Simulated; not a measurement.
Molecular dynamics of C2H11N3Si (part 1 of 4)

C2H11N3Si, SMILES CC[Si](N)(N)N, computed with RKS r2SCAN-d3bj/def2-SVP.

The geometry comes from this level: PBE0-D4/def2-TZVP. Figures and captions count atoms from 1; the log counts them from 0 in places.

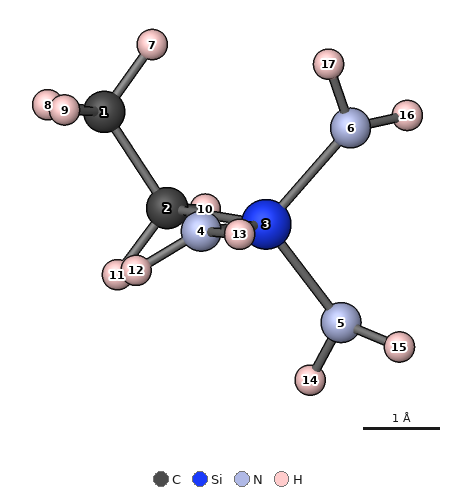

Figure 1. The input geometry (ball-and-stick view, seen at a tilt; atoms are numbered from 1 in the order of the input). Bond lengths as drawn: C–C 1.53 Å, C–H 1.09 to 1.10 Å, C–Si 1.88 Å, H–N 1.01 Å and N–Si 1.71 to 1.72 Å.

Input file
```yaml
crystal:
  periodic: [false, false, false]
  atoms:
    - {symbol: C, position_ang: [1.225397, -1.780791, 0.045987]}
    - {symbol: C, position_ang: [0.659053, -0.694744, -0.864264]}
    - {symbol: Si, position_ang: [-0.416624, 0.560817, 0.020767]}
    - {symbol: N, position_ang: [0.608005, 1.316634, 1.181186]}
    - {symbol: N, position_ang: [-1.177914, 1.466562, -1.230382]}
    - {symbol: N, position_ang: [-1.727994, 0.000941, 0.973507]}
    - {symbol: H, position_ang: [0.422681, -2.343426, 0.530637]}
    - {symbol: H, position_ang: [1.840752, -2.497178, -0.505112]}
    - {symbol: H, position_ang: [1.841259, -1.353327, 0.840813]}
    - {symbol: H, position_ang: [0.059395, -1.144902, -1.663071]}
    - {symbol: H, position_ang: [1.476891, -0.165441, -1.370805]}
    - {symbol: H, position_ang: [1.557671, 1.552518, 0.944091]}
    - {symbol: H, position_ang: [0.223995, 1.981915, 1.832890]}
    - {symbol: H, position_ang: [-0.686204, 1.649857, -2.089642]}
    - {symbol: H, position_ang: [-1.796964, 2.227621, -1.001017]}
    - {symbol: H, position_ang: [-2.565545, -0.338460, 0.531807]}
    - {symbol: H, position_ang: [-1.562855, -0.438997, 1.862906]}
basis:
  gaussian: {orbitals: def2-SVP}
hamiltonian: {xc: {name: r2SCAN}, dispersion: d3bj}
md: {timestep: 1 fs, n_steps: 50, ensemble: nvt_langevin, temperature: 1000, initial_velocities: maxwell_boltzmann, friction: 0.01, seed: 877}
```

Command:
```bash
dft run in.yaml --threads 4 --pin off --events-out ev --progress --plain --max-ram 11315MiB
```

What the program printed
```
Warning: the engine holds no damping parameters fitted to this dispersion correction and functional, so the run takes those fitted to r2scan beside the three-body term, which d3bj leaves out (hamiltonian.dispersion, under Limitations)
Functional definition: r2SCAN
  name "r2SCAN"
  cite "Furness, Kaplan, Ning, Perdew & Sun, J. Phys. Chem. Lett. 11, 8208 (2020) doi:10.1021/acs.jpclett.0c02405"
  cite "Furness, Kaplan, Ning, Perdew & Sun, J. Phys. Chem. Lett. 11, 9248 (2020) doi:10.1021/acs.jpclett.0c03077"
  parent r2scan
  parameter k0 = 0.174
  parameter k1 = 0.065
  parameter a1 = 4.9479
  exchange = r2scan_x(k0 = k0, k1 = k1, a1 = a1)
  correlation = r2scan_c
1666 factors; their error is unknown
mean field evaluation 1: about -14569.7026 eV, gradient 1.0e2 eV
mean field evaluation 2: about -14548.4984 eV, gradient 1.4e2 eV
mean field evaluation 4: about -14591.7738 eV, gradient 5.9e0 eV
mean field evaluation 8: about -14591.8579 eV, gradient 1.4e-1 eV
mean field evaluation 16: about -14591.7645 eV, gradient 7.7e-4 eV
mean field -14591.76446950 eV, -536.2374536007 hartree, gradient 3.9e-5 eV, S^2 0.000000; 0 other end points of the search recorded, 0 dependent functions left out
the calculation of the forces begins
reference -14591.76448145 eV, -536.2374540400 hartree; 29, 29 occupied and 114, 114 virtual orbitals, 1666 factors
md step     0: t =     0.00 fs  T =   941.2 K  F+E_penalty+E_count = -14591.88457159 eV  E_kin = 2.068160 eV  (29 SCF iters)
these checks for a lower state are left out or cut short: starts, cluster_reference, orbital_swaps, neighbouring_geometries, increment
1666 factors; their error is unknown
mean field -14591.59009449 eV, -536.2310454373 hartree, gradient 1.0e-5 eV, S^2 0.000000; 0 other end points of the search recorded, 0 dependent functions left out
the calculation of the forces begins
reference -14591.59010650 eV, -536.2310458789 hartree; 29, 29 occupied and 114, 114 virtual orbitals, 1666 factors
md step     1: t =     1.00 fs  T =   802.4 K  F+E_penalty+E_count = -14591.70990544 eV  E_kin = 1.763212 eV  (29 SCF iters, 3 dispersion substeps)
[... from here on the SCF iterations and repeated set-up lines of each step are left out, up to the last step ...]
md step     2: t =     2.00 fs  T =   708.8 K  F+E_penalty+E_count = -14591.36229546 eV  E_kin = 1.557572 eV  (29 SCF iters, 3 dispersion substeps)
md step     3: t =     3.00 fs  T =   624.0 K  F+E_penalty+E_count = -14591.13815711 eV  E_kin = 1.371232 eV  (29 SCF iters, 3 dispersion substeps)
md step     4: t =     4.00 fs  T =   573.7 K  F+E_penalty+E_count = -14591.09434476 eV  E_kin = 1.260723 eV  (30 SCF iters, 3 dispersion substeps)
md step     5: t =     5.00 fs  T =   640.3 K  F+E_penalty+E_count = -14591.12737529 eV  E_kin = 1.407033 eV  (29 SCF iters, 3 dispersion substeps)
md step     6: t =     6.00 fs  T =   665.2 K  F+E_penalty+E_count = -14591.05874370 eV  E_kin = 1.461661 eV  (29 SCF iters, 3 dispersion substeps)
md step     7: t =     7.00 fs  T =   586.5 K  F+E_penalty+E_count = -14590.84874301 eV  E_kin = 1.288827 eV  (29 SCF iters, 3 dispersion substeps)
md step     8: t =     8.00 fs  T =   536.3 K  F+E_penalty+E_count = -14590.70368450 eV  E_kin = 1.178534 eV  (29 SCF iters, 3 dispersion substeps)
md step     9: t =     9.00 fs  T =   520.5 K  F+E_penalty+E_count = -14590.75046900 eV  E_kin = 1.143783 eV  (29 SCF iters, 3 dispersion substeps)
md step    10: t =    10.00 fs  T =   663.6 K  F+E_penalty+E_count = -14590.92558925 eV  E_kin = 1.458180 eV  (30 SCF iters, 3 dispersion substeps)
md step    11: t =    11.00 fs  T =   684.6 K  F+E_penalty+E_count = -14590.99665540 eV  E_kin = 1.504424 eV  (30 SCF iters, 3 dispersion substeps)
md step    12: t =    12.00 fs  T =   622.9 K  F+E_penalty+E_count = -14590.87917136 eV  E_kin = 1.368741 eV  (30 SCF iters, 3 dispersion substeps)
md step    13: t =    13.00 fs  T =   516.7 K  F+E_penalty+E_count = -14590.71885226 eV  E_kin = 1.135356 eV  (29 SCF iters, 3 dispersion substeps)
md step    14: t =    14.00 fs  T =   462.7 K  F+E_penalty+E_count = -14590.64080468 eV  E_kin = 1.016683 eV  (30 SCF iters, 3 dispersion substeps)
md step    15: t =    15.00 fs  T =   416.4 K  F+E_penalty+E_count = -14590.58225673 eV  E_kin = 0.914967 eV  (30 SCF iters, 3 dispersion substeps)
md step    16: t =    16.00 fs  T =   422.5 K  F+E_penalty+E_count = -14590.62146432 eV  E_kin = 0.928338 eV  (30 SCF iters, 3 dispersion substeps)
md step    17: t =    17.00 fs  T =   520.8 K  F+E_penalty+E_count = -14590.83435269 eV  E_kin = 1.144451 eV  (31 SCF iters, 3 dispersion substeps)
md step    18: t =    18.00 fs  T =   536.1 K  F+E_penalty+E_count = -14590.92381347 eV  E_kin = 1.177985 eV  (30 SCF iters, 3 dispersion substeps)
md step    19: t =    19.00 fs  T =   459.4 K  F+E_penalty+E_count = -14590.67325589 eV  E_kin = 1.009406 eV  (31 SCF iters, 3 dispersion substeps)
md step    20: t =    20.00 fs  T =   436.2 K  F+E_penalty+E_count = -14590.45900494 eV  E_kin = 0.958600 eV  (30 SCF iters, 3 dispersion substeps)
md step    21: t =    21.00 fs  T =   553.2 K  F+E_penalty+E_count = -14590.64390944 eV  E_kin = 1.215622 eV  (30 SCF iters, 3 dispersion substeps)
md step    22: t =    22.00 fs  T =   645.0 K  F+E_penalty+E_count = -14590.88348326 eV  E_kin = 1.417322 eV  (30 SCF iters, 3 dispersion substeps)
md step    23: t =    23.00 fs  T =   669.6 K  F+E_penalty+E_count = -14590.86537617 eV  E_kin = 1.471385 eV  (30 SCF iters, 3 dispersion substeps)
md step    24: t =    24.00 fs  T =   600.9 K  F+E_penalty+E_count = -14590.69236263 eV  E_kin = 1.320412 eV  (30 SCF iters, 3 dispersion substeps)
md step    25: t =    25.00 fs  T =   578.2 K  F+E_penalty+E_count = -14590.62430886 eV  E_kin = 1.270547 eV  (30 SCF iters, 3 dispersion substeps)
md step    26: t =    26.00 fs  T =   687.8 K  F+E_penalty+E_count = -14590.77472467 eV  E_kin = 1.511464 eV  (30 SCF iters, 3 dispersion substeps)
md step    27: t =    27.00 fs  T =   676.7 K  F+E_penalty+E_count = -14590.77426351 eV  E_kin = 1.487089 eV  (30 SCF iters, 3 dispersion substeps)
md step    28: t =    28.00 fs  T =   620.3 K  F+E_penalty+E_count = -14590.56710341 eV  E_kin = 1.363164 eV  (30 SCF iters, 3 dispersion substeps)
md step    29: t =    29.00 fs  T =   609.6 K  F+E_penalty+E_count = -14590.55935002 eV  E_kin = 1.339620 eV  (30 SCF iters, 3 dispersion substeps)
md step    30: t =    30.00 fs  T =   646.7 K  F+E_penalty+E_count = -14590.67334918 eV  E_kin = 1.421157 eV  (30 SCF iters, 3 dispersion substeps)
md step    31: t =    31.00 fs  T =   615.8 K  F+E_penalty+E_count = -14590.58849969 eV  E_kin = 1.353155 eV  (30 SCF iters, 3 dispersion substeps)
md step    32: t =    32.00 fs  T =   599.7 K  F+E_penalty+E_count = -14590.47490917 eV  E_kin = 1.317813 eV  (31 SCF iters, 3 dispersion substeps)
md step    33: t =    33.00 fs  T =   596.8 K  F+E_penalty+E_count = -14590.47543794 eV  E_kin = 1.311455 eV  (30 SCF iters, 3 dispersion substeps)
md step    34: t =    34.00 fs  T =   611.1 K  F+E_penalty+E_count = -14590.46539154 eV  E_kin = 1.342834 eV  (30 SCF iters, 3 dispersion substeps)
md step    35: t =    35.00 fs  T =   617.3 K  F+E_penalty+E_count = -14590.49418471 eV  E_kin = 1.356564 eV  (29 SCF iters, 3 dispersion substeps)
md step    36: t =    36.00 fs  T =   598.5 K  F+E_penalty+E_count = -14590.46351571 eV  E_kin = 1.315227 eV  (29 SCF iters, 3 dispersion substeps)
md step    37: t =    37.00 fs  T =   601.6 K  F+E_penalty+E_count = -14590.29086568 eV  E_kin = 1.321950 eV  (29 SCF iters, 3 dispersion substeps)
md step    38: t =    38.00 fs  T =   553.8 K  F+E_penalty+E_count = -14590.19330232 eV  E_kin = 1.216967 eV  (30 SCF iters, 3 dispersion substeps)
md step    39: t =    39.00 fs  T =   571.3 K  F+E_penalty+E_count = -14590.27362097 eV  E_kin = 1.255299 eV  (30 SCF iters, 3 dispersion substeps)
md step    40: t =    40.00 fs  T =   703.7 K  F+E_penalty+E_count = -14590.48263057 eV  E_kin = 1.546332 eV  (31 SCF iters, 3 dispersion substeps)
md step    41: t =    41.00 fs  T =   816.4 K  F+E_penalty+E_count = -14590.68579997 eV  E_kin = 1.794035 eV  (31 SCF iters, 3 dispersion substeps)
md step    42: t =    42.00 fs  T =   794.5 K  F+E_penalty+E_count = -14590.74102297 eV  E_kin = 1.745848 eV  (30 SCF iters, 3 dispersion substeps)
md step    43: t =    43.00 fs  T =   836.1 K  F+E_penalty+E_count = -14590.62825809 eV  E_kin = 1.837167 eV  (30 SCF iters, 3 dispersion substeps)
md step    44: t =    44.00 fs  T =   844.3 K  F+E_penalty+E_count = -14590.61044751 eV  E_kin = 1.855176 eV  (30 SCF iters, 3 dispersion substeps)
md step    45: t =    45.00 fs  T =   962.5 K  F+E_penalty+E_count = -14590.82989251 eV  E_kin = 2.115119 eV  (29 SCF iters, 3 dispersion substeps)
md step    46: t =    46.00 fs  T =   913.6 K  F+E_penalty+E_count = -14590.94053035 eV  E_kin = 2.007539 eV  (29 SCF iters, 3 dispersion substeps)
md step    47: t =    47.00 fs  T =   830.2 K  F+E_penalty+E_count = -14590.76460425 eV  E_kin = 1.824385 eV  (29 SCF iters, 3 dispersion substeps)
md step    48: t =    48.00 fs  T =   692.2 K  F+E_penalty+E_count = -14590.46269449 eV  E_kin = 1.521097 eV  (29 SCF iters, 3 dispersion substeps)
md step    49: t =    49.00 fs  T =   632.7 K  F+E_penalty+E_count = -14590.23321811 eV  E_kin = 1.390294 eV  (29 SCF iters, 3 dispersion substeps)
these checks for a lower state are left out or cut short: starts, cluster_reference, orbital_swaps, neighbouring_geometries, increment
1666 factors; their error is unknown
mean field -14590.07197480 eV, -536.1752555680 hartree, gradient 1.2e-5 eV, S^2 0.000000; 0 other end points of the search recorded, 0 dependent functions left out
the calculation of the forces begins
reference -14590.07198668 eV, -536.1752560045 hartree; 29, 29 occupied and 114, 114 virtual orbitals, 1666 factors
1666 factors; their error is unknown
mean field evaluation 416: about -14568.4852 eV, gradient 1.0e2 eV
mean field -14590.07197480 eV, -536.1752555680 hartree, gradient 1.6e-5 eV, S^2 0.000000; 1 other end points of the search recorded, 0 dependent functions left out
the calculation of the forces begins
reference -14590.07198668 eV, -536.1752560045 hartree; 29, 29 occupied and 114, 114 virtual orbitals, 1666 factors
md step    50: t =    50.00 fs  T =   592.1 K  F+E_penalty+E_count = -14590.19155022 eV  E_kin = 1.301169 eV  (30 SCF iters, 3 dispersion substeps)
```

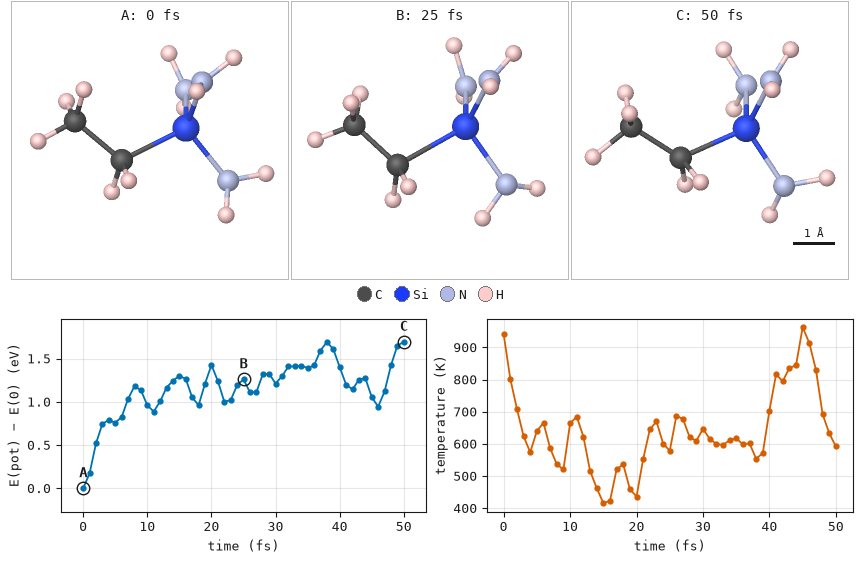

Figure 2. Frames of the molecular dynamics (ball-and-stick, seen at a tilt) above the curves, on which the letters mark them. The trajectory kept here has 51 frames over 50 fs. The temperature starts at 941 K, ranges from 416 to 963 K and averages 685 K over the second half. The potential energy ends 1.693 eV above its first value. After an unweighted best fit of the last frame on the first, the root-mean-square displacement is 0.43 Å, and H14 has moved furthest (0.82 Å).

```
Total energy: -14590.19156210 eV, -536.1796503202 hartree
Atom 0 at     1.168516    -1.975435    -0.040925 Å, force    -0.601494    -3.250534    -1.383307 eV/Å
Atom 1 at     0.436564    -0.858887    -0.684897 Å, force    -3.284331     1.759323    -0.918695 eV/Å
Atom 2 at    -0.372727     0.530393     0.221760 Å, force    -1.312069    -0.918961     2.279391 eV/Å
Atom 3 at     0.578737     1.394663     1.303513 Å, force     2.938963     0.460803    -2.179892 eV/Å
Atom 4 at    -1.034220     1.420768    -1.100594 Å, force    -0.844374     1.952759     0.537868 eV/Å
Atom 5 at    -1.572735     0.042939     1.463733 Å, force    -0.470923    -1.044187    -0.639868 eV/Å
Atom 6 at     0.580916    -2.392766     0.876743 Å, force     1.270969     0.805926    -1.113033 eV/Å
Atom 7 at     1.149841    -2.917466    -0.842244 Å, force     0.491988     1.985234     2.036596 eV/Å
Atom 8 at     2.241345    -1.687731     0.138976 Å, force    -0.859451    -0.430115     0.279404 eV/Å
Atom 9 at    -0.671849    -1.055731    -1.201700 Å, force     2.818394    -0.464632     0.611201 eV/Å
Atom 10 at     0.926423    -0.122399    -1.346725 Å, force     0.628461    -1.017001    -0.755586 eV/Å
Atom 11 at     1.489344     1.755028     0.969791 Å, force    -0.664006    -0.061052     0.691271 eV/Å
Atom 12 at     0.274016     1.747884     2.159277 Å, force    -0.619769     0.797093     1.599038 eV/Å
Atom 13 at    -1.639629     0.902295    -1.760955 Å, force     0.250149     0.935487     0.414702 eV/Å
Atom 14 at    -1.351514     2.420491    -0.818234 Å, force     0.291876    -2.410987    -1.022254 eV/Å
Atom 15 at    -2.318291    -0.482117     0.959262 Å, force     0.290758     0.237267     0.924936 eV/Å
Atom 16 at    -1.258196    -0.517998     2.300796 Å, force    -0.325139     0.663579    -1.361771 eV/Å
Dipole moment:    -0.029226     0.061379    -0.020442 e Å
```

Trajectory as extended XYZ (Å, eV, eV/Å), 46 of the 51 frames kept, from step=0 to step=50
```
17
Properties=species:S:1:pos:R:3:forces:R:3 step=0 time_fs=0.0 energy=-14591.88457 temperature=941.2
C     1.2254   -1.7808    0.0460   -0.0339   0.1133  -0.1579
C     0.6591   -0.6947   -0.8643   -0.0164  -0.0063   0.2303
Si   -0.4166    0.5608    0.0208    0.0657  -0.1083  -0.1012
N     0.6080    1.3166    1.1812    0.0852  -0.1918   0.1278
N    -1.1779    1.4666   -1.2304   -0.1259  -0.1640  -0.1029
N    -1.7280    0.0009    0.9735   -0.0649   0.1430   0.0697
H     0.4227   -2.3434    0.5306   -0.2389  -0.1472   0.1511
H     1.8408   -2.4972   -0.5051    0.1834  -0.2244  -0.1351
H     1.8413   -1.3533    0.8408    0.1680   0.1296   0.2431
H     0.0594   -1.1449   -1.6631   -0.1670  -0.1205  -0.2557
H     1.4769   -0.1654   -1.3708    0.2379   0.1460  -0.1729
H     1.5577    1.5525    0.9441    0.3580   0.1029  -0.0696
H     0.2240    1.9819    1.8329   -0.1231   0.2592   0.2432
H    -0.6862    1.6499   -2.0896    0.1648   0.0935  -0.3231
H    -1.7970    2.2276   -1.0010   -0.2177   0.2931   0.0665
H    -2.5655   -0.3385    0.5318   -0.3158  -0.1439  -0.1458
H    -1.5629   -0.4390    1.8629    0.0410  -0.1742   0.3324
17
Properties=species:S:1:pos:R:3:forces:R:3 step=1 time_fs=1.0 energy=-14591.70990 temperature=802.4
C     1.2241   -1.7922    0.0403   -1.3297   0.6465   0.4360
C     0.6595   -0.6978   -0.8737   -1.0952  -0.8549  -1.0352
Si   -0.4174    0.5639    0.0224    0.1756  -0.2986   0.0487
N     0.6125    1.3223    1.1829   -1.2474   0.4153   1.0425
N    -1.1703    1.4608   -1.2276   -1.6930   1.2317   0.6429
N    -1.7212    0.0043    0.9891   -0.8584   0.3932  -1.3266
H     0.3955   -2.3584    0.5470    0.4818   0.4728  -0.1534
H     1.7830   -2.5157   -0.5110    0.8554  -0.7646  -0.5205
H     1.8433   -1.3021    0.7990    0.1844  -0.2611   0.2935
H     0.0755   -1.1672   -1.7546    0.4750   0.5576   1.1769
H     1.4596   -0.1674   -1.3942    0.5492   0.2518  -0.0941
H     1.5574    1.5410    0.9681    0.9668   0.3376  -0.1642
H     0.1917    2.0008    1.8512    0.5538  -0.6643  -0.6907
H    -0.7118    1.6053   -2.0950    0.5419   0.1411  -0.9961
H    -1.8299    2.2550   -1.0385    0.8988  -1.0791  -0.1436
H    -2.5665   -0.3400    0.5305    0.2582   0.1164   0.1443
H    -1.5864   -0.4256    1.8638    0.2829  -0.6413   1.3397
17
Properties=species:S:1:pos:R:3:forces:R:3 step=2 time_fs=2.0 energy=-14591.36230 temperature=708.8
C     1.2216   -1.8036    0.0341   -2.0283   1.1976   0.8696
C     0.6582   -0.7019   -0.8830   -1.6166  -1.3458  -1.8585
Si   -0.4178    0.5665    0.0247    0.2594  -0.4546   0.1414
N     0.6154    1.3279    1.1845   -1.7629   0.7837   1.4296
N    -1.1641    1.4569   -1.2255   -2.2829   2.1561   0.2904
N    -1.7145    0.0067    1.0038   -1.2621   0.3903  -1.9039
H     0.3763   -2.3738    0.5611    0.9430   0.9120  -0.3337
H     1.7298   -2.5385   -0.5243    1.2981  -1.0964  -0.7490
H     1.8490   -1.2520    0.7555    0.1177  -0.7310   0.2557
H     0.0947   -1.1913   -1.8335    0.7079   0.9759   2.0849
H     1.4482   -0.1691   -1.4140    0.6942   0.2699   0.0158
H     1.5660    1.5310    0.9883    1.0285   0.4144  -0.1371
H     0.1675    2.0169    1.8604    0.9863  -1.1693  -1.1920
H    -0.7261    1.5649   -2.1157    0.4004   0.0313  -0.7200
H    -1.8547    2.2736   -1.0755    1.5711  -1.8525  -0.1437
H    -2.5621   -0.3394    0.5275    0.5894   0.2646   0.3540
H    -1.6067   -0.4182    1.8787    0.3568  -0.7464   1.5965
```
